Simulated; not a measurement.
# Run report: Mo$_{12}$Te$_{23}$Cl (charge +1), single-point calculation (part 1 of 2)

- system: Mo$_{12}$Te$_{23}$Cl (defect cell, 36 atoms in the cell, total charge +1)
- method: DFT PBE, scalar-relativistic, plane waves, PAW, spin-polarised

The structure derives from a Materials Project entry. Figures and captions count atoms from 1; the log counts them from 0 in places.

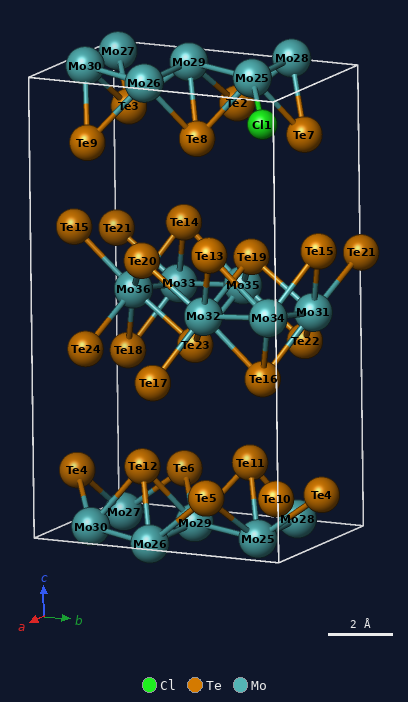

Figure 1. The structure as given in the input (ball-and-stick view of the cell of the calculation, seen slightly off an axis; atoms are numbered from 1 in the order of the input). An atom can appear more than once, as a periodic image. Near neighbours in the periodic cell (some may lie outside the picture): Cl has 3 Mo at 2.72 to 2.75 Å; Te has 3 Mo at 2.65 to 2.90 Å; Mo has 1 Cl at 2.72 to 2.75 Å, 2 Mo at 2.82 to 2.98 Å and 5 Te at 2.65 to 2.88 Å; Mo has 2 Mo at 2.82 to 2.98 Å and 6 Te at 2.67 to 2.90 Å.

## Input
```yaml
crystal:
  lattice:
    - [-6.34645, 3.494216, 0.0]
    - [-6.346449, -6.988432, 0.0]
    - [-0.549025, 0.0, 14.856159]
  atoms:
    - { symbol: Cl, position: [0.7296548349, 0.8607458617, 0.9220548534], spin: 0.2 }
    - { symbol: Te, position: [0.0586071842, 0.525040029, 0.8963702562] }
    - { symbol: Te, position: [0.3797288154, 0.1931159562, 0.8978136421] }
    - { symbol: Te, position: [0.4324727839, 0.9819262385, 0.1009849631] }
    - { symbol: Te, position: [0.7901626709, 0.633298482, 0.1033614761] }
    - { symbol: Te, position: [0.1075625844, 0.3077824656, 0.0961726599] }
    - { symbol: Te, position: [0.2261172277, 0.857070752, 0.8596271409] }
    - { symbol: Te, position: [0.5555112119, 0.5320701774, 0.859500397] }
    - { symbol: Te, position: [0.879600648, 0.1957911406, 0.8587711112] }
    - { symbol: Te, position: [0.9286939669, 0.967362101, 0.1310179916] }
    - { symbol: Te, position: [0.2903682614, 0.6404075084, 0.1411312458] }
    - { symbol: Te, position: [0.609007818, 0.3106826497, 0.1406926515] }
    - { symbol: Te, position: [0.8723662537, 0.6858475158, 0.6398556665] }
    - { symbol: Te, position: [0.2054786775, 0.351997665, 0.6405478363] }
    - { symbol: Te, position: [0.5396097568, 0.0185905459, 0.6400049508] }
    - { symbol: Te, position: [0.6303682308, 0.8148039061, 0.3590755777] }
    - { symbol: Te, position: [0.9647156296, 0.4813082665, 0.3592865151] }
    - { symbol: Te, position: [0.2970816594, 0.148364381, 0.3594819251] }
    - { symbol: Te, position: [0.3790997231, 0.687404772, 0.5976763481] }
    - { symbol: Te, position: [0.7121445776, 0.3543761743, 0.5980634416] }
    - { symbol: Te, position: [0.0456166576, 0.0203616527, 0.5980739801] }
    - { symbol: Te, position: [0.1241046946, 0.8127441901, 0.401307267] }
    - { symbol: Te, position: [0.4570844231, 0.4793923439, 0.4016558733] }
    - { symbol: Te, position: [0.7903624933, 0.1463928533, 0.4015173142] }
    - { symbol: Mo, position: [0.4621595103, 0.7287430429, 0.9942448556], spin: 0.2 }
    - { symbol: Mo, position: [0.7796547743, 0.3965251369, 0.9909603264] }
    - { symbol: Mo, position: [0.1092830533, 0.0573009701, 0.9890832193] }
    - { symbol: Mo, position: [0.0665678457, 0.7533125051, 0.0070335337], spin: 0.2 }
    - { symbol: Mo, position: [0.3779046846, 0.4407348544, 0.007232236] }
    - { symbol: Mo, position: [0.68660895, 0.1230906777, 0.0064620417], spin: 0.2 }
    - { symbol: Mo, position: [0.384495685, 0.9396368733, 0.4910343581] }
    - { symbol: Mo, position: [0.7180898427, 0.6060018935, 0.4909037543] }
    - { symbol: Mo, position: [0.0508701185, 0.2731064546, 0.4913220903] }
    - { symbol: Mo, position: [0.7853364353, 0.8940437636, 0.5077977094] }
    - { symbol: Mo, position: [0.1188854184, 0.5602324425, 0.5084707917] }
    - { symbol: Mo, position: [0.4510005818, 0.2277016202, 0.5086543326] }
magnetization:
  spin_polarized: true
total_charge: 1
basis:
  ecutwfc: 420
  fft_grid_basis: typed
kpoints:
  mp_grid: { grid: [2, 1, 1] }
hamiltonian:
  xc: pbe
  pseudopotentials: { kind: paw }
scf:
  occupations: { method: gaussian, width: 0.05 }
output:
  forces: true
  stress: false
  eigenvalues: true
  bader: true
  write_density: true
  volumetric_format: npy
  populations: true
```

Machine: 8 threads of Arm Neoverse N1, 98 GiB of memory available, shared host.

Launched with:
```bash
dft run input.yaml --threads 8 --pin off --max-ram 16384MiB --backend cpu --events-out ev --progress --plain --runs-dir out
```

## What the program printed
```
Engine: dft, aarch64-unknown-linux-gnu
Pseudopotentials: kind: paw
Pseudopotential: Cl, paw, valence charge 7, recommended cutoff 420 eV (normal), Cl.paw
Pseudopotential: Te, paw, valence charge 16, recommended cutoff 420 eV (normal), Te.paw
Pseudopotential: Mo, paw, valence charge 14, recommended cutoff 420 eV (normal), Mo.paw
Functional definition: PBE
  parameter kappa = 0.804
  parameter beta = 0.06672455060314922
  exchange = pbe_x(kappa = kappa, mu = beta*pi^2/3)
  correlation = pbe_c(beta = beta)
Crystal: 36 atoms, lattice volume = 988.345 Å³
Basis set: ecut = 420 eV, 19287 PW (Γ), exchange–correlation on 100×128×200 points (8 copies of the dense FFT grid, shifted against one another)
Bands: 326, of which v1, the nominal top of the filled ones, is band 271 counted from 1 (270 counted from 0)
Symmetry: 1 space group operations
Space group: P1 (ITA 1), of the structure as read, at distance tolerance 1.0e-4 Å
Magnetic group: BNS 1.1 (UNI 1), of the structure as read, at distance tolerance 1.0e-4 Å
k-points: 2
Non-local potential: Cl, projectors of the file, l = 0: 2, l = 1: 2, l = 2: 2
Non-local potential: Te, projectors of the file, l = 0: 2, l = 1: 2, l = 2: 2, l = 3: 2
Non-local potential: Mo, projectors of the file, l = 0: 3, l = 1: 2, l = 2: 2, l = 3: 1
PAW form: soft (Blöchl's): semilocal exchange-correlation on the pseudo side does not see the compensation charge
PAW one-centre angular grid: Cl, 110 points (default); XC on 64 Gauss nodes
PAW one-centre angular grid: Te, 590 points (default); XC on 64 Gauss nodes
PAW one-centre angular grid: Mo, 590 points (default); XC on 64 Gauss nodes
Starting moments: Σ|m| = 0.8 μB on 4 of 36 sites
Initial wavefunctions: pseudopotential atomic-orbital guess
Functional: x = pbe(κ = 0.804, μ = 0.2195149727645171), c = pbe(β = 0.06672455060314922)
SCF iter   1: F=—  HF=-221124.338574 eV  |F-HF|=—  |Δ(HF+E_count)|=         —  Δρ=2.45e-2 (↑2.45e-2 ↓2.29e-2)  dr2=8.62e1  dr2_m=2.38e-2  M=0.164 μB ∫|m|=0.236 μB  β_m=0.30  ethr=3.10e-3  ⟨swp⟩=6.0  Hψ=4686  notcnv=0  defer=16
Mixer restart at iter 1: flushing history
preconditioner: auto → Kerker (q_TF=auto, 2.468 Å⁻¹)  [metal: Δε(μ)=0.040 eV  Ē_g=7.172 eV  σ=0.050 eV  W_gap=0.42  n_scr=248 (ndim 8)  ℏωp=17.4 eV  f_vac=0.061  D(μ)=22.97/eV (n_scr^D=142)]
spin=Collinear: Kerker preconditioning applied to the charge; magnetization (m = ρ↑ − ρ↓) channel mixes plain (no charge-response kernel on spin).
SCF iter   2: F=—  HF=-221119.737928 eV  |F-HF|=—  |Δ(HF+E_count)|=    4.60e0  Δρ=1.71e-2 (↑1.71e-2 ↓1.61e-2)  dr2=5.94e1  dr2_m=9.02e-3  M=0.331 μB ∫|m|=0.361 μB  β_m=0.61  ethr=3.10e-3  ⟨swp⟩=2.0  Hψ=1573  notcnv=0  defer=179
SCF iter   3: F=—  HF=-221113.123086 eV  |F-HF|=—  |Δ(HF+E_count)|=    6.61e0  Δρ=8.69e-3 (↑8.51e-3 ↓8.69e-3)  dr2=1.44e1  dr2_m=1.96e-3  M=0.366 μB ∫|m|=0.414 μB  β_m=0.58  ethr=3.10e-3  ⟨swp⟩=3.0  Hψ=2232  notcnv=0  defer=179
SCF iter   4: F=—  HF=-221112.006542 eV  |F-HF|=—  |Δ(HF+E_count)|=    1.12e0  Δρ=4.57e-3 (↑3.95e-3 ↓4.57e-3)  dr2=3.89e0  dr2_m=5.25e-3  M=0.072 μB ∫|m|=0.140 μB  β_m=0.72  ethr=2.65e-3  ⟨swp⟩=2.5  Hψ=1542  notcnv=0  defer=193
SCF iter   5: F=—  HF=-221112.038153 eV  |F-HF|=—  |Δ(HF+E_count)|=   3.16e-2  Δρ=3.76e-3 (↑3.75e-3 ↓3.76e-3)  dr2=2.00e0  dr2_m=1.17e-4  M=0.026 μB ∫|m|=0.050 μB  β_m=0.64  ethr=7.17e-4  ⟨swp⟩=2.5  Hψ=1768  notcnv=0  defer=193
SCF iter   6: F=—  HF=-221111.887226 eV  |F-HF|=—  |Δ(HF+E_count)|=   1.51e-1  Δρ=1.66e-3 (↑1.60e-3 ↓1.66e-3)  dr2=4.07e-1  dr2_m=2.33e-4  M=0.015 μB ∫|m|=0.031 μB  β_m=0.79  ethr=3.69e-4  ⟨swp⟩=2.5  Hψ=1428  notcnv=0  defer=193
SCF iter   7: F=—  HF=-221111.907544 eV  |F-HF|=—  |Δ(HF+E_count)|=   2.03e-2  Δρ=1.00e-3 (↑1.00e-3 ↓1.00e-3)  dr2=1.98e-1  dr2_m=4.57e-5  M=0.025 μB ∫|m|=0.033 μB  β_m=0.79  ethr=7.51e-5  ⟨swp⟩=2.2  Hψ=1535  notcnv=0  defer=187
SCF iter   8: F=—  HF=-221111.907774 eV  |F-HF|=—  |Δ(HF+E_count)|=   2.30e-4  Δρ=8.27e-4 (↑8.21e-4 ↓8.27e-4)  dr2=1.13e-1  dr2_m=6.73e-5  M=0.024 μB ∫|m|=0.031 μB  β_m=0.74  ethr=3.66e-5  ⟨swp⟩=2.0  Hψ=1553  notcnv=0  defer=187
SCF iter   9: F=—  HF=-221111.906001 eV  |F-HF|=—  |Δ(HF+E_count)|=   1.77e-3  Δρ=5.05e-4 (↑5.04e-4 ↓5.05e-4)  dr2=3.99e-2  dr2_m=3.60e-6  M=0.017 μB ∫|m|=0.022 μB  β_m=0.73  ethr=2.08e-5  ⟨swp⟩=2.0  Hψ=1388  notcnv=0  defer=187
SCF iter  10: F=—  HF=-221111.907827 eV  |F-HF|=—  |Δ(HF+E_count)|=   1.83e-3  Δρ=3.25e-4 (↑3.22e-4 ↓3.25e-4)  dr2=2.34e-2  dr2_m=1.36e-6  M=0.014 μB ∫|m|=0.018 μB  β_m=0.68  ethr=7.36e-6  ⟨swp⟩=2.2  Hψ=1472  notcnv=0  defer=186
SCF iter  11: F=—  HF=-221111.908054 eV  |F-HF|=—  |Δ(HF+E_count)|=   2.27e-4  Δρ=1.54e-4 (↑1.49e-4 ↓1.54e-4)  dr2=7.71e-3  dr2_m=7.28e-7  M=0.013 μB ∫|m|=0.016 μB  β_m=0.84  ethr=4.33e-6  ⟨swp⟩=1.0  Hψ=1304  notcnv=0  defer=186
SCF iter  12: F=—  HF=-221111.908606 eV  |F-HF|=—  |Δ(HF+E_count)|=   5.52e-4  Δρ=1.84e-4 (↑1.84e-4 ↓1.82e-4)  dr2=4.60e-3  dr2_m=3.61e-7  M=0.010 μB ∫|m|=0.013 μB  β_m=0.71  ethr=1.42e-6  ⟨swp⟩=2.0  Hψ=1638  notcnv=0  defer=186
SCF iter  13: F=—  HF=-221111.908352 eV  |F-HF|=—  |Δ(HF+E_count)|=   2.54e-4  Δρ=9.19e-5 (↑9.19e-5 ↓8.92e-5)  dr2=1.19e-3  dr2_m=3.58e-7  M=0.008 μB ∫|m|=0.011 μB  β_m=0.76  ethr=8.48e-7  ⟨swp⟩=2.0  Hψ=1420  notcnv=0  defer=186
SCF iter  14: F=—  HF=-221111.908478 eV  |F-HF|=—  |Δ(HF+E_count)|=   1.26e-4  Δρ=5.56e-5 (↑5.56e-5 ↓5.33e-5)  dr2=4.54e-4  dr2_m=1.29e-7  M=0.007 μB ∫|m|=0.009 μB  β_m=0.86  ethr=2.20e-7  ⟨swp⟩=2.0  Hψ=1524  notcnv=0  defer=186
SCF iter  15: F=—  HF=-221111.908515 eV  |F-HF|=—  |Δ(HF+E_count)|=   3.65e-5  Δρ=6.47e-5 (↑6.43e-5 ↓6.47e-5)  dr2=5.63e-4  dr2_m=7.40e-8  M=0.006 μB ∫|m|=0.007 μB  β_m=0.71  ethr=8.37e-8  ⟨swp⟩=2.0  Hψ=1798  notcnv=0  defer=186
SCF iter  16: F=—  HF=-221111.908493 eV  |F-HF|=—  |Δ(HF+E_count)|=   2.15e-5  Δρ=2.13e-5 (↑2.00e-5 ↓2.13e-5)  dr2=6.86e-5  dr2_m=4.11e-8  M=0.005 μB ∫|m|=0.006 μB  β_m=0.86  ethr=8.37e-8  ⟨swp⟩=2.0  Hψ=1398  notcnv=0  defer=186
SCF iter  17: F=—  HF=-221111.908512 eV  |F-HF|=—  |Δ(HF+E_count)|=   1.89e-5  Δρ=2.16e-5 (↑2.07e-5 ↓2.16e-5)  dr2=5.43e-5  dr2_m=2.65e-8  M=0.004 μB ∫|m|=0.005 μB  β_m=0.74  ethr=1.27e-8  ⟨swp⟩=2.0  Hψ=1835  notcnv=0  defer=186
SCF iter  18: F=—  HF=-221111.908510 eV  |F-HF|=—  |Δ(HF+E_count)|=   1.63e-6  Δρ=1.27e-5 (↑1.27e-5 ↓1.21e-5)  dr2=2.12e-5  dr2_m=1.89e-8  M=0.003 μB ∫|m|=0.004 μB  β_m=0.72  ethr=1.00e-8  ⟨swp⟩=2.0  Hψ=1532  notcnv=0  defer=186
SCF iter  19: F=—  HF=-221111.908513 eV  |F-HF|=—  |Δ(HF+E_count)|=   3.04e-6  Δρ=1.03e-5 (↑1.03e-5 ↓9.99e-6)  dr2=1.37e-5  dr2_m=1.24e-8  M=0.003 μB ∫|m|=0.003 μB  β_m=0.58  ethr=3.91e-9  ⟨swp⟩=2.0  Hψ=1623  notcnv=0  defer=186
SCF iter  20: F=—  HF=-221111.908513 eV  |F-HF|=—  |Δ(HF+E_count)|=   5.80e-7  Δρ=5.27e-6 (↑5.27e-6 ↓4.44e-6)  dr2=3.64e-6  dr2_m=1.01e-8  M=0.002 μB ∫|m|=0.003 μB  β_m=0.64  ethr=2.53e-9  ⟨swp⟩=2.0  Hψ=1418  notcnv=0  defer=186
SCF iter  21: F=—  HF=-221111.908514 eV  |F-HF|=—  |Δ(HF+E_count)|=   8.17e-7  Δρ=2.58e-6 (↑2.58e-6 ↓2.33e-6)  dr2=1.21e-6  dr2_m=5.99e-9  M=0.002 μB ∫|m|=0.002 μB  β_m=0.62  ethr=6.72e-10  ⟨swp⟩=2.0  Hψ=1640  notcnv=0  defer=186
SCF iter  22: F=—  HF=-221111.908514 eV  |F-HF|=—  |Δ(HF+E_count)|=   4.98e-8  Δρ=2.18e-6 (↑1.97e-6 ↓2.18e-6)  dr2=5.13e-7  dr2_m=3.84e-9  M=0.001 μB ∫|m|=0.002 μB  β_m=0.56  ethr=2.22e-10  ⟨swp⟩=2.0  Hψ=1638  notcnv=0  defer=186
SCF iter  23: F=—  HF=-221111.908514 eV  |F-HF|=—  |Δ(HF+E_count)|=   1.17e-8  Δρ=1.30e-6 (↑9.28e-7 ↓1.30e-6)  dr2=1.67e-7  dr2_m=2.73e-9  M=0.001 μB ∫|m|=0.002 μB  β_m=0.78  ethr=9.47e-11  ⟨swp⟩=2.0  Hψ=1395  notcnv=0  defer=186
SCF iter  24: F=—  HF=-221111.908514 eV  |F-HF|=—  |Δ(HF+E_count)|=   3.22e-8  Δρ=1.02e-6 (↑9.55e-7 ↓1.02e-6)  dr2=1.14e-7  dr2_m=2.04e-9  M=0.001 μB ∫|m|=0.001 μB  β_m=0.80  ethr=3.07e-11  ⟨swp⟩=2.0  Hψ=1912  notcnv=0  defer=186
SCF iter  25: F=—  HF=-221111.908514 eV  |F-HF|=—  |Δ(HF+E_count)|=   1.13e-8  Δρ=1.23e-6 (↑1.23e-6 ↓9.45e-7)  dr2=1.53e-7  dr2_m=6.09e-10  M=0.001 μB ∫|m|=0.001 μB  β_m=0.82  ethr=2.11e-11  ⟨swp⟩=2.0  Hψ=1635  notcnv=0  defer=186
SCF iter  26: F=-221111.908514 eV  HF=-221111.908514 eV  |F-HF|=2.96e-8  |Δ(HF+E_count)|=   3.41e-9  Δρ=5.80e-7 (↑5.80e-7 ↓5.38e-7)  dr2=3.58e-8  dr2_m=3.93e-10  M=0.001 μB ∫|m|=0.001 μB  ethr=1.85e-11  ⟨swp⟩=11.5  Hψ=6150  notcnv=0
SCF 1 converged in 26 iterations: F = -221111.908514 eV  dr2 = 3.58e-8
  greatest PAW one-centre occupation: 0.998 electrons in one spin orbital (limit 2), on the Mo atom at site 25 (counted from 0), in its partial waves of l = 0
```

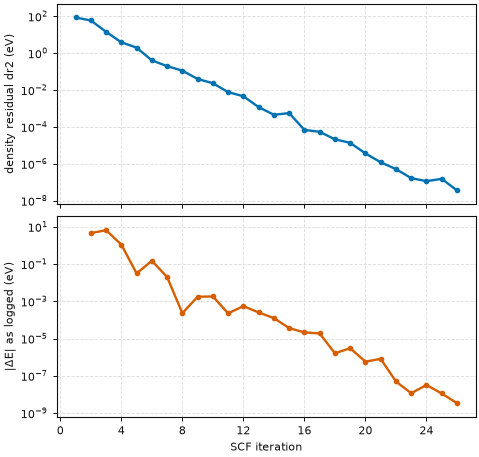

Figure 2. Convergence of the self-consistent field: density residual dr2 and size of the energy change against the SCF iteration. The residual falls almost steadily, with no more than small rises.

```
WARN: the starting moments were not kept: the SCF closed with an absolute magnetisation of 8.1e-4 μB, where they sum to 0.8 μB in size (4 sites). That is at most 0.1 of that sum. Measured as dr2_m measures the in/out step, that magnetisation stands 2.4e-8 eV from none, at or under the dr2_threshold of 1.0e-7 eV: it is no larger than a step whose dr2_m would equal this threshold. The system may hold no moment; this SCF shows only that its start led to no more than that. To try another start: raise the starting moments (crystal.atoms[].spin, magnetization.per_species, magnetization.initial_magnetization, or on a non-collinear deck that types none of these the spinor_matrix: blocks that start its atoms; where the total moment is fixed, keep their sum and leave initial_magnetization as it is; typed ones take the place of any that the run laid by itself, positive ones on a crystal's lanthanoids without a Hubbard term where scf.initial_density.shell_occupations: [] is typed) or, if the notice of its spin-set hold's release reads "site moments contracting" or "site moments show no strong build", lengthen the hold (scf.mixing.spin_hold: { on: { confirm: 4 } }). Each may lead to a state that holds a moment. A second SCF, from the converged charge density, with the starting moments and any scf.initial_density.shell_occupations laid on it anew, would have followed, and was not run: the deck does not ask for one (magnetization.retry_lost_moments is false, the default). To let it run, set magnetization.retry_lost_moments: true and run the deck again, where that key's refused combinations let it; where memory then withholds it, that run's warning says so.
SCF converged after 26 iterations
Magnetization: 0.0006 μB (271.0003 up, 270.9997 down)
Absolute magnetization: 0.0008 μB (∫|ρ↑−ρ↓|, with the PAW one-centre terms)
Spin contamination: 0.0000 ħ² per cell (⟨S²⟩ above its minimum at these occupations)
Per-site moments (μB) at R_I (Å): [(1.3228823532372861e-5, 1.1205396810906318), (-1.704435042758705e-6, 1.1366852538092291), (1.0348303809806292e-6, 1.1286678475447747), (2.6457836906327447e-5, 1.1680217344221588), (1.1341113930431318e-5, 1.1715703764051666), (2.624934681780023e-5, 1.169950463587298), (1.337090646276093e-5, 1.1165259594470829), (-1.413467225590002e-7, 1.1077125031560378), (5.121526877520723e-6, 1.1148960367048), (4.252665385625269e-6, 1.101647965750115), (2.131191634676008e-5, 1.0945870193786642), (8.329628300448362e-6, 1.0972317554651032), (3.0033377700513983e-7, 1.11589108060109), (9.189895365561964e-7, 1.1149746178130893), (1.2446709997688474e-6, 1.1169696104314846), (9.595607186566001e-7, 1.116447652134483), (1.0973038321440094e-6, 1.1159944628625533), (5.301756281650533e-7, 1.11636315874685), (2.40160169851923e-6, 1.1693678467684379), (3.7114355819093178e-6, 1.169437308493948), (1.668438410211137e-6, 1.171305057414636), (3.22195922714452e-6, 1.1706789236593156), (2.151210073570688e-6, 1.1691919835022058), (1.676943483404128e-6, 1.1683443392261914), (-3.3414431399431002e-6, 1.1089877431150326), (2.3995068638673104e-5, 1.1077125031560378), (-1.310413637131398e-5, 1.101647965750115), (4.8532081567344e-5, 1.0945870193786642), (5.5589849605477116e-5, 1.1211921341127087), (0.0001489184858081366, 1.0972317554651032), (3.5441914875097233e-6, 1.116447652134483), (3.438987507061205e-6, 1.1159944628625533), (2.8292500298449967e-6, 1.11636315874685), (4.1429539532545395e-6, 1.1169696104314846), (3.7144426850848876e-6, 1.11589108060109), (1.6356686574045743e-6, 1.1149746178130893)]
Free energy (F): -221111.908514 eV
Harris-Foulkes:  -221111.908514 eV  (|F-HF|=2.96e-8)
Internal energy: -221111.883780 eV  (E = F + TS)
E sigma→0 (E₀):  -221111.896147 eV
Entropy (-TS):   -0.024734 eV (-0.687 meV/atom)
Fermi energy:    10.701668 eV
--- Per-component energies (eV) ---
  E_band       = -7610.293609
  E_kinetic    = 9588.183371
  E_local      = -52840.865563  (includes V_loc(G=0)·N_el)
  E_nonlocal   = -5386.400554
  E_hartree    = 28374.663969
  E_xc         = -5154.451116
  E_vxc        = -5248.279275  (∫ρ·V_xc dr)
  E_paw        = -146314.585710  (= ΣΔE_a)
  E_vpaw       = -10472.258108  (= ΣTr[D̂ρ^β])
  E_aug_tail   = -0.003627  (compensation charges beyond the density's cutoff)
  E_ewald      = -49378.424549
  E_smearing   = -0.024734  (= −TS)
  E_closure    = 0.000000  (closes the sum)
  E_deformation_potential = 16.331262  (in the stress; not in F)
  Σ components = -221111.908514   (vs F -221111.908514, Δ=0.00e0)
```

Time and hardware: the run behind this (36 atoms in its input) took 2.4 min on 8 threads of Arm Neoverse N1. The machine was shared, so the time is rough. The program was a development build.
